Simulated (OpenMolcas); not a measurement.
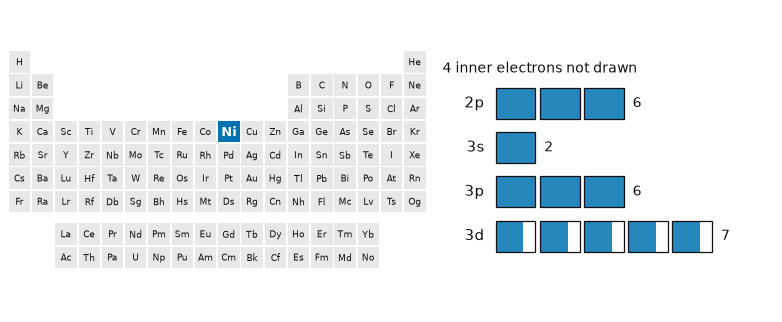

Left, the place of nickel in the periodic table; right, the outer shells of the leading configuration of the lowest level: a box for each of the 2l + 1 orbitals, shaded by the share of the shell that is filled, with the electron count at the right.

## Run report: Ni³⁺, multiconfigurational calculation (part 1 of 2)

- system: Ni³⁺, among 8 point charges of −1 e at 1.73 Å, cube (Oh), whose field is part of the energies.
- method: state-averaged CASSCF, active space 7 electrons in the shell 3d, basis ANO-RCC-VDZP, DKH2 scalar Hamiltonian, spin-orbit coupling by RASSI with atomic mean-field integrals (OpenMolcas)

**Output (extracts)**
```
--- SEWARD ---
Basis set label: NI.ANO-RCC...5S4P2D1F.

      Electronic valence basis set:
      ------------------
      Associated Effective Charge  28.000000 au
      Associated Actual Charge     28.000000 au
      Nuclear Model: Point charge

      Shell  nPrim  nBasis  Cartesian Spherical Contaminant
         s      21       5        X
         p      15       4        X
         d      10       2                 X
         f       6       1                 X
                  Relativistic Douglas-Kroll-Hess integrals:
                    - DKH order of Hamiltonian: 2
                    - DKH order of Properties : 0
                  Atomic mean-field integrals
--- RASSCF ---
Wave function specifications:
      -----------------------------

      Number of closed shell electrons          18
      Number of electrons in active shells       7
      Max number of holes in RAS1 space          0
      Max nr of electrons in RAS3 space          0
      Number of inactive orbitals                9
      Number of active orbitals                  5
      Number of secondary orbitals              20
      Spin quantum number                      1.5
      State symmetry                             1
Orbital specifications:
      -----------------------

      Symmetry species                           1   2
                                                ag  au
      Frozen orbitals                            0   0
      Inactive orbitals                          3   6
      Active orbitals                            5   0
      RAS1 orbitals                              0   0
      RAS2 orbitals                              5   0
      RAS3 orbitals                              0   0
      Secondary orbitals                         7  13
      Deleted orbitals                           0   0
      Number of basis functions                 15  19
      Number of CSFs                            10
      Number of root(s) required                10
      Iter CI   SX   CI       RASSCF       Energy    max ROT     max BLB   max BLB  Level Ln srch  Step   QN
          iter iter root      energy       change     param      element    value   shift minimum  type update
 Nr of preliminary CI iterations:   1
      Total energies have been shifted. Add                -1000.00 au
        1   1    6    0  -523.88516283    0.00E+00  -1.61E-01*   4  11 1  6.30E-01*  0.00   0.00    SX    NO
        2   1    6    0  -524.18334725   -2.98E-01*  7.48E-02    5  11 2  4.29E-01*  0.26   0.00    SX    NO
        3   1    5    0  -524.23983058   -5.65E-02* -5.21E-02    6  12 2 -1.96E-01*  0.00   0.00    SX    NO
        4   1    5    0  -524.25289562   -1.31E-02*  3.85E-02    5  11 2  1.53E-01*  0.15   0.00    SX    NO
        5   1    5    0  -524.26140768   -8.51E-03* -1.48E-02    5  11 2 -1.08E-01*  0.00   0.59    LS   YES
        6   1    5    0  -524.26972108   -8.31E-03*  1.07E-03    6  12 2 -7.40E-03*  0.06   1.07    QN   YES
        7   1    4    0  -524.26975853   -3.75E-05* -4.66E-05    4  11 1  1.87E-04*  0.06   1.02    QN   YES
        8   1    3    0  -524.26975856   -3.25E-08*  9.28E-06    6  13 1 -2.46E-05   0.06   1.10    QN   YES
        9   1    3    0  -524.26975856   -8.35E-10  -1.44E-06    8  15 1 -4.47E-06   0.06   1.11    QN   YES
      Convergence after  9 iterations
       10   1    3    0  -524.26975856   -1.59E-11  -1.44E-06    6  13 1 -1.63E-07   0.06   1.11    QN   YES
      Natural orbitals and occupation numbers for root  1
      sym 1:   1.000000   1.000000   2.000000   1.000000   2.000000
      Natural orbitals and occupation numbers for root  2
      sym 1:   1.156121   1.843879   1.156121   1.000000   1.843879
      Natural orbitals and occupation numbers for root  3
      sym 1:   1.844080   1.155920   1.155920   1.000000   1.844080
::    RASSCF root number  1 Total energy:  -1524.31418627
::    RASSCF root number  2 Total energy:  -1524.30123094
::    RASSCF root number  3 Total energy:  -1524.30123094
::    RASSCF root number  4 Total energy:  -1524.30123094
::    RASSCF root number  5 Total energy:  -1524.29109803
::    RASSCF root number  6 Total energy:  -1524.29109803
::    RASSCF root number  7 Total energy:  -1524.29109803
::    RASSCF root number  8 Total energy:  -1524.20213749
::    RASSCF root number  9 Total energy:  -1524.20213749
::    RASSCF root number 10 Total energy:  -1524.20213749
--- RASSCF ---
Wave function specifications:
      -----------------------------

      Number of closed shell electrons          18
      Number of electrons in active shells       7
      Max number of holes in RAS1 space          0
      Max nr of electrons in RAS3 space          0
      Number of inactive orbitals                9
      Number of active orbitals                  5
      Number of secondary orbitals              20
      Spin quantum number                      0.5
      State symmetry                             1
Orbital specifications:
      -----------------------

      Symmetry species                           1   2
                                                ag  au
      Frozen orbitals                            0   0
      Inactive orbitals                          3   6
      Active orbitals                            5   0
      RAS1 orbitals                              0   0
      RAS2 orbitals                              5   0
      RAS3 orbitals                              0   0
      Secondary orbitals                         7  13
      Deleted orbitals                           0   0
      Number of basis functions                 15  19
      Number of CSFs                            40
      Number of root(s) required                40
      Iter CI   SX   CI       RASSCF       Energy    max ROT     max BLB   max BLB  Level Ln srch  Step   QN
          iter iter root      energy       change     param      element    value   shift minimum  type update
 Nr of preliminary CI iterations:   1
      Total energies have been shifted. Add                -1000.00 au
        1   1    3    0  -524.13054466    0.00E+00   4.74E-03    7  14 1 -1.43E-02*  0.06   0.00    SX    NO
        2   1    5    0  -524.13079192   -2.47E-04*  2.60E-03    6  12 2 -1.63E-02*  0.04   0.00    SX    NO
        3   1    5    0  -524.13085056   -5.86E-05* -2.17E-03    6  12 2  1.02E-02*  0.05   0.00    SX    NO
        4   1    5    0  -524.13088491   -3.44E-05* -1.66E-03    6  12 2 -8.27E-03*  0.04   0.00    SX    NO
        5   1    5    0  -524.13090499   -2.01E-05* -7.25E-04    6  12 2  6.37E-03*  0.05   0.56    LS   YES
        6   1    3    0  -524.13093610   -3.11E-05*  6.15E-06    7  14 1 -2.61E-05   0.05   1.00    QN   YES
        7   1    3    0  -524.13093610   -1.66E-09  -5.89E-07    6  12 2 -6.74E-06   0.05   1.11    QN   YES
      Convergence after  7 iterations
        8   1    3    0  -524.13093610   -2.96E-11  -5.89E-07    6  12 2 -4.08E-07   0.05   1.11    QN   YES
      Natural orbitals and occupation numbers for root  1
      sym 1:   1.091236   1.114792   1.781991   1.801806   1.210176
      Natural orbitals and occupation numbers for root  2
      sym 1:   1.186233   1.162678   1.801806   1.781991   1.067293
      Natural orbitals and occupation numbers for root  3
      sym 1:   1.179520   1.180084   1.817035   1.555805   1.267556
::    RASSCF root number  1 Total energy:  -1524.20728392
::    RASSCF root number  2 Total energy:  -1524.20728392
::    RASSCF root number  3 Total energy:  -1524.20561410
::    RASSCF root number  4 Total energy:  -1524.20561410
::    RASSCF root number  5 Total energy:  -1524.20561410
::    RASSCF root number  6 Total energy:  -1524.20358639
::    RASSCF root number  7 Total energy:  -1524.20093085
::    RASSCF root number  8 Total energy:  -1524.20093085
::    RASSCF root number  9 Total energy:  -1524.20093085
::    RASSCF root number 10 Total energy:  -1524.17614769
::    RASSCF root number 11 Total energy:  -1524.17614769
::    RASSCF root number 12 Total energy:  -1524.17614769
::    RASSCF root number 13 Total energy:  -1524.17384312
::    RASSCF root number 14 Total energy:  -1524.17384312
::    RASSCF root number 15 Total energy:  -1524.17384312
::    RASSCF root number 16 Total energy:  -1524.16743992
::    RASSCF root number 17 Total energy:  -1524.16743992
::    RASSCF root number 18 Total energy:  -1524.16650184
::    RASSCF root number 19 Total energy:  -1524.16650184
::    RASSCF root number 20 Total energy:  -1524.16650184
::    RASSCF root number 21 Total energy:  -1524.16449694
::    RASSCF root number 22 Total energy:  -1524.16449694
::    RASSCF root number 23 Total energy:  -1524.16449694
::    RASSCF root number 24 Total energy:  -1524.15707828
::    RASSCF root number 25 Total energy:  -1524.15707828
::    RASSCF root number 26 Total energy:  -1524.15707828
::    RASSCF root number 27 Total energy:  -1524.15137340
::    RASSCF root number 28 Total energy:  -1524.15137340
::    RASSCF root number 29 Total energy:  -1524.07634221
::    RASSCF root number 30 Total energy:  -1524.07478648
```

(Continued in part 2.) Outcome of the run: converged.

The OpenMolcas run behind this took 10 s (wall time) on one thread of Arm Neoverse V1. Command: `OMP_NUM_THREADS=1 MOLCAS_MEM=1689 MOLCAS_PROJECT=a pymolcas a.inp > a.log`. The host was shared with other jobs.
